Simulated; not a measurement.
# MnGa₂Se₄: which moments are parallel?

MnGa₂Se₄ in the tetragonal space group I4̄2m. Collinear spins, PBEsol+U. Red arrows stand for moments up, blue ones for moments down; the arrows' direction in space is only a way to draw them. Other atoms are drawn small. Thin lines mark a cell that repeats in the calculation.

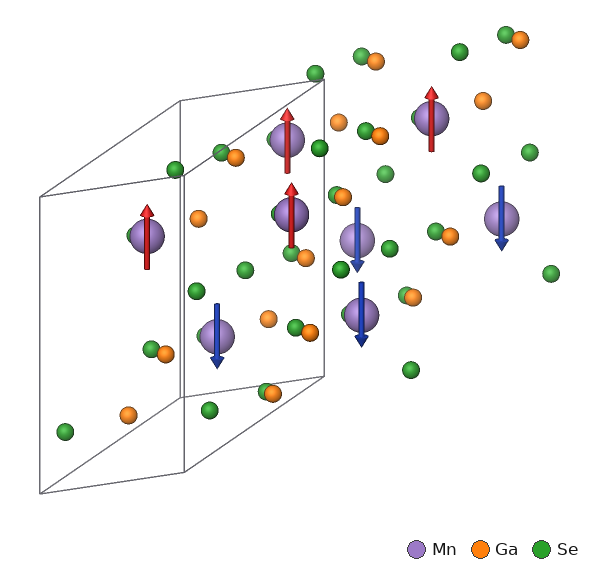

The Mn atoms carry 4.36 μB each, as the program attributes them to the atoms. Counted once each, as many moments point up as down, so the order is antiferromagnetic; the picture shows some atoms more than once. Seen from any one Mn atom, of the 4 Mn at 5.47 Å, 2 are parallel and 2 antiparallel; of the 8 Mn at 7.00 Å, 4 are parallel and 4 antiparallel. Whether this order is the lowest in energy takes runs of other orders to tell.

The run (SCF, PBEsol+U, spin-polarised, MnGa2Se4, 14 atoms, k-mesh 8×4×8, cutoff 420 eV) took 4.8 min on 4 threads of Arm Neoverse V1, shared host.
